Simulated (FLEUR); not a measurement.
# GaFe3: energy against a fixed spin moment, part 2 of 2

Aim: the energy of GaFe3 as a function of its total spin moment.

FLEUR MaX-R8.1; PBE; all-electron FLAPW, Dirac cores, scalar-relativistic bands.

So far, magnetization (μB): step 2 (unconstrained state) 7.03.

**4. Moment fixed at 7.117 μB**

Two Fermi energies hold the total moment; the run starts from the free run's density.

The input, inp.xml:

```
<?xml version="1.0" encoding="UTF-8" standalone="no"?>
<fleurInput fleurInputVersion="0.39">
   <comment>
      GaFe3
   </comment>
   <calculationSetup>
      <cutoffs Kmax="3.6" Gmax="10.8" GmaxXC="10.8" numbands="0"/>
      <scfLoop itmax="90" minDistance="0.00002" maxIterBroyd="15" imix="Anderson" alpha="0.05" precondParam="0.0" spinf="2.0" sdNocoIR="T"/>
      <coreElectrons ctail="T" frcor="F" kcrel="0" coretail_lmax="0"/>
      <xcFunctional name="pbe" relativisticCorrections="F"/>
      <magnetism jspins="2" fixed_moment="7.117"/>
      <soc l_soc="F" theta="0.0" phi="0.0" spav="F"/>
      <expertModes spex="0" secvar="F"/>
      <geometryOptimization l_f="F" forcealpha="1.0" forcemix="BFGS" epsdisp="0.00001" epsforce="0.00001"/>
      <ldaU l_linMix="F" mixParam="0.05" spinf="1.0"/>
   </calculationSetup>
   <cell>
      <bzIntegration valenceElectrons="61.0" mode="hist" fermiSmearingEnergy="0.00183747">
         <kPointListSelection listName="default-1"/>
         <xi:include xmlns:xi="http://www.w3.org/2001/XInclude" href="kpts.xml"> </xi:include>
      </bzIntegration>
      <xi:include xmlns:xi="http://www.w3.org/2001/XInclude" href="sym.xml"> </xi:include>
      <bulkLattice scale="1.0">
         <bravaisMatrix>
            <row-1>    6.9938763871446001     0.0000000000000000     0.0000000000000000</row-1>
            <row-2>    0.0000000000000000     6.9938763871446001     0.0000000000000000</row-2>
            <row-3>    0.0000000000000000     0.0000000000000000     6.9938763871446001</row-3>
         </bravaisMatrix>
      </bulkLattice>
   </cell>
   <atomSpecies>
      <species name="Gallium (Ga)" element="Ga" atomicNumber="31">
         <mtSphere radius="2.41" gridPoints="797" logIncrement="0.016"/>
         <atomicCutoffs lmax="10" lnonsphr="8"/>
         <electronConfig flipSpins="F">
            <coreConfig>(1s1/2) (2s1/2) (2p1/2) (2p3/2) (3s1/2) (3p1/2) (3p3/2)</coreConfig>
            <valenceConfig>(4s1/2) (3d3/2) (3d5/2) (4p1/2) (4p3/2)</valenceConfig>
            <stateOccupation state="(4p1/2)" spinUp="0.166667" spinDown="0.166667"/>
            <stateOccupation state="(4p3/2)" spinUp="0.333333" spinDown="0.333333"/>
         </electronConfig>
         <energyParameters s="4" p="4" d="3" f="4"/>
      </species>
      <species name="Iron (Fe) 2.800" element="Fe" atomicNumber="26">
         <mtSphere radius="2.41" gridPoints="797" logIncrement="0.015"/>
         <atomicCutoffs lmax="10" lnonsphr="8"/>
         <electronConfig flipSpins="F">
            <coreConfig>(1s1/2) (2s1/2) (2p1/2) (2p3/2)</coreConfig>
            <valenceConfig>(3s1/2) (3p1/2) (3p3/2) (4s1/2) (3d3/2) (3d5/2)</valenceConfig>
            <stateOccupation state="(3d3/2)" spinUp="1.4" spinDown="1.0"/>
            <stateOccupation state="(3d5/2)" spinUp="3.0" spinDown="0.6"/>
         </electronConfig>
         <energyParameters s="4" p="4" d="3" f="4"/>
         <lo type="SCLO" l="0" n="3" eDeriv="0"/>
         <lo type="SCLO" l="1" n="3" eDeriv="0"/>
      </species>
   </atomSpecies>
   <atomGroups>
      <atomGroup species="Gallium (Ga)">
         <relPos label="                   1">.0000000000 .0000000000 .0000000000</relPos>
         <force calculate="T" relaxXYZ="TTT"/>
      </atomGroup>
      <atomGroup species="Iron (Fe) 2.800">
         <relPos label="                   2">.0000000000 1.000/2.000 1.000/2.000</relPos>
         <relPos label="                   3">1.000/2.000 .0000000000 1.000/2.000</relPos>
         <relPos label="                   4">1.000/2.000 1.000/2.000 .0000000000</relPos>
         <force calculate="T" relaxXYZ="TTT"/>
      </atomGroup>
   </atomGroups>
   <output dos="F" band="F" slice="F">
      <bandDOS minEnergy="-.5*Htr" maxEnergy="0.5*Htr" sigma="0.015" storeEVData="T"/>
      <plotting iplot="0" polar="F">
         <plot TwoD="T" vec1="  1.0  0.0  0.0" vec2="  0.0  1.0  0.0" vec3="  0.0  0.0  1.0" zero="  0.0  0.0  0.0" file="plot"/>
      </plotting>
      <moessbauerParams electricFieldGradient="F" isomerShift="F" coreHyperfine="F" valenceHyperfine="F"/>
   </output>
</fleurInput>
```

Started as:

```console
OMP_NUM_THREADS=1 mpirun -n 4 fleur_MPI > fleur.log
```

Output:

```text
[banner, memory and clock lines left out]
Welcome to FLEUR        (www.flapw.de)
      MaX-Release 8.1          (www.max-centre.eu)

 ========== k-point set info ==========
 Selected k-point list: default-1
 k-point list type: mesh
 0 x 0 x 0
 Number of k points: 36

 [... set-up left out ...]
 Iteration:     1   Distance:       0.64091719 me/bohr^3
 Iteration:     2   Distance:       0.61242845 me/bohr^3
 Iteration:     3   Distance:       0.15057145 me/bohr^3
 Iteration:     4   Distance:       0.02833874 me/bohr^3
 Iteration:     5   Distance:       0.01566476 me/bohr^3
 Iteration:     6   Distance:       0.01294439 me/bohr^3
 Iteration:     7   Distance:       0.00425353 me/bohr^3
 Iteration:     8   Distance:       0.00106971 me/bohr^3
 Iteration:     9   Distance:       0.00109260 me/bohr^3
 Iteration:    10   Distance:       0.00047009 me/bohr^3
 Iteration:    11   Distance:       0.00011180 me/bohr^3
 Iteration:    12   Distance:       0.00009503 me/bohr^3
 Iteration:    13   Distance:       0.00001506 me/bohr^3

 ********************************************************************
 Run finished successfully
 Stop message:
   all done
 ********************************************************************

--- out.xml (last complete iteration) ---
<iteration numberForCurrentRun="   13" overallNumber="   34">
         [... left out ...]
         <bandgap value="0.0800282673" units="eV"/>
         <sumValenceSingleParticleEnergies value="-20.7746339238" units="Htr"/>
         <bandgap value="0.0184755848" units="eV"/>
         <sumValenceSingleParticleEnergies value="-41.8604177277" units="Htr"/>
         <FermiEnergy value="0.3327371865" units="Htr"/>
         <FixedTotalMoment fermiEnergyUp="0.3368884215" fermiEnergyDown="0.3327371865" units="Htr"/>
         [... left out ...]
         <magneticMomentsInMTSpheres units="muBohr">
            <globalMagMoment atomType="1" vec="0.00000   0.00000  -0.13895"/>
            <globalMagMoment atomType="2" vec="0.00000   0.00000   2.46205"/>
         </magneticMomentsInMTSpheres>
         [... left out ...]
         <totalEnergy value="    -5762.5486511810" units="Htr">
            <sumOfEigenvalues value="    -3319.9187247970">
               <coreElectrons value="-3278.0583070694"/>
               <valenceElectrons value="-41.8604177277"/>
            </sumOfEigenvalues>
         [... left out ...]
            <freeEnergy value="-5762.5491800182"/>
            <extrapolationTo0K value="-5762.5489155996"/>
         </totalEnergy>
         <densityConvergence units="me/bohr^3">
            <chargeDensity spin="1" distance="0.0000057685"/>
            <chargeDensity spin="2" distance="0.0000118353"/>
            <overallChargeDensity distance="0.0000109464"/>
            <spinDensity distance="0.0000150623"/>
         </densityConvergence>
      </iteration>
```

Run time: 40 s. Hardware: 4 MPI ranks of Intel Xeon Platinum 8259CL at 2.50GHz (Skylake/Cascade Lake), shared host; peak memory 0.28 GiB; 2.6 min of CPU time.

Read from the output:

```yaml
magnetization: 7.117 μB
```

Its energy lies +2.3 meV a cell from the free run's.

**5. Moment fixed at 5.931 μB**

inp.xml, as its differences from that of step 4:

```diff
@@ -10,3 +10,3 @@
       <xcFunctional name="pbe" relativisticCorrections="F"/>
-      <magnetism jspins="2" fixed_moment="7.117"/>
+      <magnetism jspins="2" fixed_moment="5.931"/>
       <soc l_soc="F" theta="0.0" phi="0.0" spav="F"/>
```

Output:

```text
[banner, memory and clock lines left out]
Welcome to FLEUR        (www.flapw.de)
      MaX-Release 8.1          (www.max-centre.eu)

 ========== k-point set info ==========
 Selected k-point list: default-1
 k-point list type: mesh
 0 x 0 x 0
 Number of k points: 36

 [... set-up left out ...]
 Iteration:     1   Distance:       9.56273688 me/bohr^3
 Iteration:     2   Distance:       9.13740032 me/bohr^3
 Iteration:     3   Distance:       1.50115495 me/bohr^3
 Iteration:     4   Distance:       0.91463216 me/bohr^3
 Iteration:     5   Distance:       0.66244142 me/bohr^3
[...]
<sumOfEigenvalues value="    -3320.1230134949">
               <coreElectrons value="-3278.2090035841"/>
               <valenceElectrons value="-41.9140099109"/>
            </sumOfEigenvalues>
         [... left out ...]
            <freeEnergy value="-5762.5417519613"/>
            <extrapolationTo0K value="-5762.5411247508"/>
         </totalEnergy>
         <densityConvergence units="me/bohr^3">
            <chargeDensity spin="1" distance="0.0000081142"/>
            <chargeDensity spin="2" distance="0.0000129194"/>
            <overallChargeDensity distance="0.0000188243"/>
            <spinDensity distance="0.0000105428"/>
         </densityConvergence>
      </iteration>
```

Wall time 40 s (4 MPI ranks); peak memory 0.27 GiB; 2.6 min of CPU time.

Read from the output:

```yaml
magnetization: 5.931 μB
```

Its energy lies +204.4 meV a cell from the free run's.

**6. Moment fixed at 8.304 μB**

inp.xml, as its differences from that of step 5:

```diff
@@ -10,3 +10,3 @@
       <xcFunctional name="pbe" relativisticCorrections="F"/>
-      <magnetism jspins="2" fixed_moment="5.931"/>
+      <magnetism jspins="2" fixed_moment="8.304"/>
       <soc l_soc="F" theta="0.0" phi="0.0" spav="F"/>
```

Output:

```text
[banner, memory and clock lines left out]
Welcome to FLEUR        (www.flapw.de)
      MaX-Release 8.1          (www.max-centre.eu)

 ========== k-point set info ==========
 Selected k-point list: default-1
 k-point list type: mesh
 0 x 0 x 0
 Number of k points: 36

 [... set-up left out ...]
 Iteration:     1   Distance:       9.39158415 me/bohr^3
 Iteration:     2   Distance:       8.95920742 me/bohr^3
 Iteration:     3   Distance:       1.05996009 me/bohr^3
 Iteration:     4   Distance:       0.33144277 me/bohr^3
 Iteration:     5   Distance:       0.26976618 me/bohr^3
[...]
<sumOfEigenvalues value="    -3319.7754680391">
               <coreElectrons value="-3277.9286096681"/>
               <valenceElectrons value="-41.8468583710"/>
            </sumOfEigenvalues>
         [... left out ...]
            <freeEnergy value="-5762.5342954002"/>
            <extrapolationTo0K value="-5762.5336806964"/>
         </totalEnergy>
         <densityConvergence units="me/bohr^3">
            <chargeDensity spin="1" distance="0.0000075205"/>
            <chargeDensity spin="2" distance="0.0000094327"/>
            <overallChargeDensity distance="0.0000110317"/>
            <spinDensity distance="0.0000130141"/>
         </densityConvergence>
      </iteration>
```

Run time: 33 s. Hardware: 4 MPI ranks; peak memory 0.26 GiB.

Numbers from this step:

* magnetization: 8.304 μB

Its energy lies +407.3 meV a cell from the free run's.

**7. The curve**

The other moments were run in the same way.

Table of energy over the lowest by total spin moment:

```csv
total spin moment (μB a cell),energy over the lowest (meV a cell)
0.00,1788
1.19,1666
2.37,1345
3.56,953
4.75,560
5.93,204
7.03,0
7.12,2.26
8.30,407
9.49,1237
```

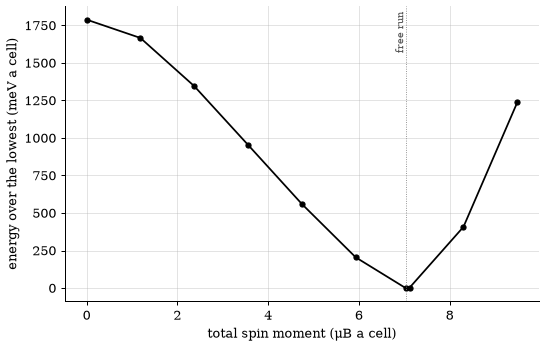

Energy over the lowest, plotted against total spin moment.

Moment, largest sphere moment against total spin moment:

```
total spin moment (μB a cell)  moment, largest sphere moment (μB)
                         0.00                                   0
                         1.19                               0.437
                         2.37                               0.855
                         3.56                                1.27
                         4.75                                1.67
                         5.93                                2.07
                         7.03                                2.44
                         7.12                                2.46
                         8.30                                2.79
                         9.49                                3.10
```

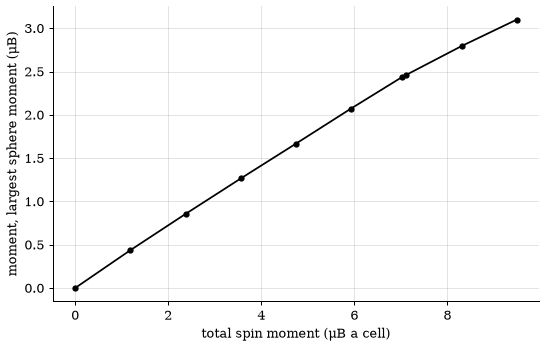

Moment, largest sphere moment against total spin moment.

**8. Summary of results**

| Item | Value |
| --- | --- |
| moment of the free run | 7.03 μB a cell |
| moment of the lowest point | 7.03 μB a cell |
| energy of the spinless run | 1788 meV a cell over the lowest |

**Reading.** The lowest point lies 1788 meV a cell under the spinless run, in free energy at a smearing of 0.05 eV. The point at zero is the spinless run. Opposed orders, which also have no total moment, were not run.

[Logs and program files are shortened in this print: banners, set-up blocks, solver, clock and traceback lines can be left out without a mark of their own.]

[Logs are printed without paths, hosts, clocks, repeated set-up lines and the standing remarks that a program may print on its own settings, such as how far it seeks lower states.]

[Hosts, paths, dates, database ids (printed as entryN), source tags and the programs' standing remarks are cut or masked in the printed files.]

[Where a cell is said to come from a database of computed structures, the database is the Materials Project.]
